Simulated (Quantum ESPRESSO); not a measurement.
# Barium: heat capacity C_V against temperature, fitted and tested on a withheld row

The database entry behind the starting cell differs from later determinations by our own check (0.1 to 0.3 % short, probably kX units), so it need not match the best structure at ambient conditions.

System: Barium, 1 Ba in the cell, space group Im-3m. Cell as run: a = 4.355, b = 4.355, c = 4.355 Å, angles 70.5, 109.5, 70.5°, 1 atoms. From the study “Barium (Im-3m): phonons by linear response”.

Method: DFT PBE, scalar-relativistic, plane waves, PseudoDojo norm-conserving pseudopotentials (Quantum ESPRESSO 7.5). Settings shared by all rows: cutoff 63 Ry, 12×12×12 k-mesh, Marzari-Vanderbilt occupations, smearing width 0.02 Ry, 4×4×4 q-mesh, acoustic sum rule “crystal”, DOS mesh 13×13×13. These are harmonic frequencies at zero temperature: anharmonic shifts and linewidths and thermal expansion are left out. Spin-orbit coupling is left out, which can matter for the heavy elements here.

Harmonic thermodynamic functions per atom, summed over the density of states scaled to three modes an atom; melting is ignored.

Computed values, one withheld:

```
temperature (K)  heat capacity C_V (J/mol-atom/K)
              0                              0.00
             50                             20.79
            100                             23.79
            200                             24.65
            300                                 ?
            400                             24.87
            500                             24.90
            600                             24.91
            700                             24.92
            800                             24.92
            900                             24.93
           1000                             24.93
```

**Question.** Fit the rows given and predict the heat capacity C_V at temperature = 300 K.

**Law.** At high temperature the harmonic heat capacity approaches 3R as C_V = 3R (1 − Θ²/20T² + b/T⁴), a parabola in 1/T², with Θ the second-moment Debye temperature. Only rows above 0.85 × 3R are used. In symbols, C_V = c0 + c1 w + c2 w², w = 10⁴/T², with heat capacity C_V in J/mol-atom/K.

**Fit.** Least squares on 9 rows gives c0 = 24.943, c1 = -1.1749 and c2 = 0.021857.

```
temperature (K)         w  computed     fit  computed − fit
            100         1     23.79  23.790           0.000
            200      0.25     24.65  24.651          -0.001
            400    0.0625     24.87  24.870           0.000
            500      0.04     24.90  24.896           0.004
            600  0.027778     24.91  24.910           0.000
            700  0.020408     24.92  24.919           0.001
            800  0.015625     24.92  24.925          -0.005
            900  0.012346     24.93  24.928           0.002
           1000      0.01     24.93  24.931          -0.001
```

The intercept, 24.94, stands against 3R = 24.94 J/(mol K). From the linear term, Θ = √(−20 × 10⁴ c1 / c0) = 97.1 K.

**Prediction.** At temperature = 300 K, w = 0.11111, so the law predicts 24.813 J/mol-atom/K. The computed value is 24.81 J/mol-atom/K, within one unit of its last digit of the prediction. The row lies between fitted rows, so this is an interpolation. The miss is of the size of the rounding of the printed values.

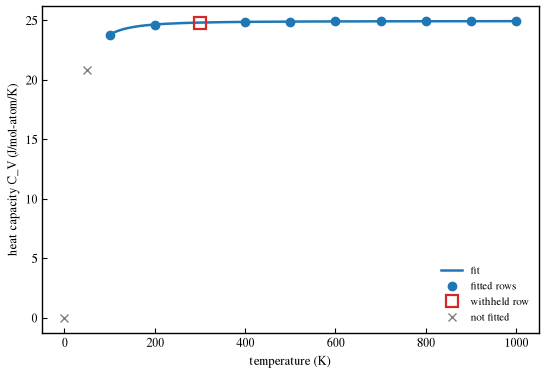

The rows, the fitted law and the withheld row.

Wall times in the study that this comes from, which may hold more runs than are used here (PBE, Ba, 1 atom, k-mesh 12×12×12, cutoff 63 Ry), on shared hosts:

| program | run | q-mesh | hardware | wall time |
| --- | --- | --- | --- | --- |
| Quantum ESPRESSO's pw.x | SCF | – | 4 MPI ranks of Arm Neoverse V1 | 12 s |
| Quantum ESPRESSO's ph.x | phonons by linear response | 4×4×4 | 4 MPI ranks of Arm Neoverse V1 | 60 min |
| Quantum ESPRESSO's matdyn.x | phonon density of states | 4×4×4 | 1 thread of Arm Neoverse V1 | 0.82 s |

Each time is that of one step. Some steps read the files of earlier runs, which need not all be listed here.

[Host names and launcher messages were left out of these logs when they were recorded.]

[Logs are printed without paths, hosts, clocks, repeated set-up lines and the standing remarks that a program may print on its own settings, such as how far it seeks lower states.]

[Hosts, paths, dates, database ids (printed as entryN), source tags and the programs' standing remarks are cut or masked in the printed files.]
